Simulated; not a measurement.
# SrMnO3: exchange against the Hubbard U, a fit and a prediction

One exchange coupling of SrMnO3 was computed for several values of U. Fit a simple law to all rows but one, and predict the row left out.

Main program and level: unnamed code; PBEsol with U = 4 eV on Mn d; plane-wave spin-polarised DFT, collinear, default PAW files, exchange couplings from one run's states.

In doubt: warnings of the run leave room for a lower electronic state (in some of the runs), so energies may not be the lowest and differences between runs may mislead.

**1. The starting structure**

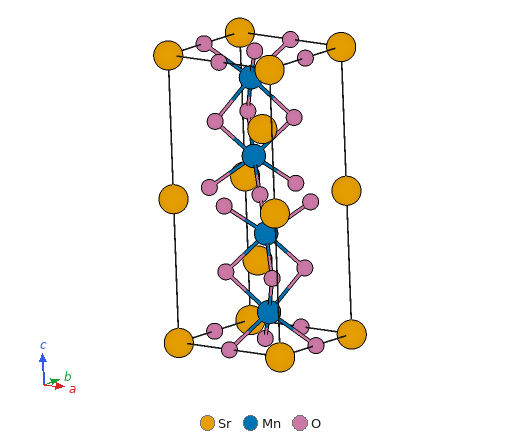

Start, viewed slightly off an axis; strontium orange, manganese blue, oxygen pink. Some periodic images of atoms are drawn too.

**2. The reference run**

Contents of input.yaml:

```yaml
crystal:
  lattice:
    - [5.4523282808, 0.0, 0.0]
    - [-2.7261641404, 4.721854801, 0.0]
    - [0.0, 0.0, 9.09318312]
  atoms:
    - { symbol: Sr, position: [0.66666667, 0.33333333, 0.74860604] }
    - { symbol: Sr, position: [0.33333333, 0.66666667, 0.24860604] }
    - { symbol: Sr, position: [0.0, 0.0, 0.99783367] }
    - { symbol: Sr, position: [0.0, 0.0, 0.49783367] }
    - { symbol: Mn, position: [0.66666667, 0.33333333, 0.38570961], spin: 2.6 }
    - { symbol: Mn, position: [0.33333333, 0.66666667, 0.61207563], spin: -2.6 }
    - { symbol: Mn, position: [0.33333333, 0.66666667, 0.88570961], spin: -2.6 }
    - { symbol: Mn, position: [0.66666667, 0.33333333, 0.11207563], spin: 2.6 }
    - { symbol: O, position: [0.49998326, 0.99996653, 0.99898311] }
    - { symbol: O, position: [3.347e-05, 0.50001674, 0.99898311] }
    - { symbol: O, position: [0.49998326, 0.50001674, 0.99898311] }
    - { symbol: O, position: [0.50001674, 3.347e-05, 0.49898311] }
    - { symbol: O, position: [0.99996653, 0.49998326, 0.49898311] }
    - { symbol: O, position: [0.50001674, 0.49998326, 0.49898311] }
    - { symbol: O, position: [0.36219109, 0.18109554, 0.24894678] }
    - { symbol: O, position: [0.81890446, 0.18109554, 0.24894678] }
    - { symbol: O, position: [0.81890446, 0.63780891, 0.24894678] }
    - { symbol: O, position: [0.63780891, 0.81890446, 0.74894678] }
    - { symbol: O, position: [0.18109554, 0.81890446, 0.74894678] }
    - { symbol: O, position: [0.18109554, 0.36219109, 0.74894678] }
magnetization:
  spin_polarized: true
kpoints:
  mp_grid: { grid: [6, 6, 4] }
  band_path:
    path:
      - [0.0, 0.0, 0.0]
      - [0.5, 0.0, 0.0]
      - [0.5, 0.5, 0.0]
      - [0.0, 0.0, 0.0]
      - [0.0, 0.0, 0.5]
      - [0.5, 0.5, 0.5]
      - [0.0, 0.5, 0.0]
    npoints: 11
hamiltonian:
  xc: pbesol
  hubbard:
    sites: [{ species: Mn, l: d, u_eff: 4.0, starting_ns: occupation_matrices }]
    projectors: ortho-atomic
scf:
  occupations: { method: fermi_dirac, width: 0.1 }
  lower_state_search: "off"
output:
  write_bands: true
  eigenstates:
    nscf_kmesh: { grid: [6, 6, 4] }
    top_band: c172
    exchange_couplings: { magnetic: [{ species: Mn }] }
checkpoint:
  read: ground.run
```

The run is started by

```
dft run input.yaml --threads 32 --pin off --max-ram 92160MiB --backend cuda --events-out ev --progress --plain --runs-dir out --max-vram 78GiB
```

Numbers of over 12 decimals in the logs are rounded to 6 here.

Output:

```text
Warning: checkpoint.read: this deck types DFT+U occupations (hamiltonian.hubbard.sites[].starting_ns) that are not shown to be those of the saved run. The run lays them and its moments on the saved charge alone, without the saved matrices and orbitals. Where it can, it adopts starting moments for atoms that the deck gives none. It can end on another state than the saved one. A deck that types no starting_ns takes the saved state as far as its other differences allow
[...]
k-point 23 ↓: bands = ["-71.3199", "-71.2943", "-68.0054", "-67.9775", "-40.2778", "-40.1234", "-40.1234", "-40.0964", "-40.0964", "-40.0715", "-37.0960", "-36.8749", "-36.8749", "-36.8658", "-36.8420", "-36.8420", "-22.9800", "-22.9799", "-22.4616", "-22.4554", "-8.2122", "-8.1993", "-7.3472", "-7.3448", "-7.2408", "-7.2143", "-6.9854", "-6.9505", "-6.7477", "-6.7444", "-6.7014", "-6.6846", "-4.9427", "-4.9401", " [...]
Occupation matrices written to <dir>
[key lines of the parts left out:]
SCF converged after 15 iterations
```

Wall time 29 s (1 × NVIDIA GB200 with 32 threads of Arm Neoverse V2, shared host); peak memory 5.1 GiB.

The state is antiferromagnetic, the couplings are taken by the formula for constrained moments, and E = −Σ J_ij e_i·e_j over ordered pairs of unit vectors. The series follows the Mn–Mn pairs at 3.76 Å that are the strongest in this run. The other runs read the same saved state with another U_eff and converge it again.

**3. The series**

| U (eV) | J (meV) | mean-field temperature (K) | largest moment (μB) | cheapest rotation on the mesh | gap |
| --- | --- | --- | --- | --- | --- |
| 0 | -23.05 | 614 | 2.24 | negative | open |
| 2.4 | ? | ? | ? | ? | ? |
| 4 | -10.75 | 234 | 2.58 | negative | open |
| 5.6 | -7.044 | 182 | 2.73 | not negative | open |

The cheapest rotation is the lowest energy of a small turn of the moments; a negative one marks a state that is not the lowest by its couplings. Wanted: J at U = 2.4 eV.

**4. The fit**

As a first guess: antiferromagnetic exchange by virtual hops, direct or through an anion, goes as t²/(U + Δ) in its simplest form, with a hopping t and an offset Δ that U does not change. Then 1/|J| is a straight line in U: 1/|J| = a + b U.

| x = U | y = 1/\|J\| | x − x̄ | y − ȳ | fit |
| --- | --- | --- | --- | --- |
| 0 | 0.04338 | -3.20 | -0.0494 | 0.03965 |
| 4 | 0.09302 | 0.800 | 2.3e-4 | 0.1061 |
| 5.6 | 0.1420 | 2.4 | 0.0492 | 0.1326 |

With x̄ = 3.200 and ȳ = 0.09279, least squares gives b = Σ(x − x̄)(y − ȳ)/Σ(x − x̄)² = 0.01660 and a = ȳ − b x̄ = 0.03965. At x = 2.4 the line gives y = 0.07951, so J = -12.6 meV.

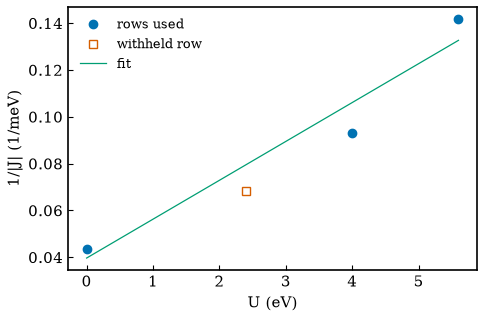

The straight-line fit, with the withheld run beside it.

**5. Summary of results**

```
J predicted by the fit                     : -12.6 meV
J of the withheld run                      : -14.7 meV
mean-field temperature of the withheld run : 351 K
largest moment of the withheld run         : 2.45 μB
its cheapest rotation and gap              : negative, open
```

The fit predicts -12.6 meV, and the withheld run gave -14.7 meV: a miss of 14 %. The line holds the rows used within 13 % of J, so the simple law is only rough over this range. No offset Δ is read from this fit. A straight line in J itself holds these rows as well or better (within 6 %), so the series does not single out the hopping form. In 3 of the 4 runs the program gave no Tyablikov temperature (state not lowest). Where the cheapest rotation is negative the state is not the lowest by its own couplings, or nearly so, and the mean-field temperature can be that of another order; the fit is made on J alone.

**Limits.** Temperatures are mean-field values for classical spins, which lie above the model's own transition. Against total energies, these couplings put the other orders at 18 meV («antiferro q=(0,1/2,0) +−−+−++−», self-consistent 18), 31 meV («antiferro q=(0,0,1/2) +−+−+−+−», self-consistent 32), 61 meV («ferro ++++», self-consistent 63) and 68 meV («antiferro ++−−», self-consistent 65) a magnetic atom above «antiferro +−−+» (free energies at a smearing of 0.1 eV; pairs out to 9.1 Å, the last 1 Å of which moves the sums by up to 0.33 meV; q in fractions of the reciprocal vectors of the smallest cell). The cell is a computed entry of a database, at its computed volume; whether it is the phase that this substance takes at low temperature was not checked, so the results belong to this structure alone. The program's own search for lower states was off in the run that this rests on.

[Logs and program files are shortened in this print: banners, set-up blocks, solver, clock and traceback lines can be left out without a mark of their own.]

[Logs are printed without paths, hosts, clocks, repeated set-up lines and the standing remarks that a program may print on its own settings, such as how far it seeks lower states.]

[Hosts, paths, dates, database ids (printed as entryN), source tags and the programs' standing remarks are cut or masked in the printed files.]

[Where a cell is said to come from a database of computed structures, the database is the Materials Project.]
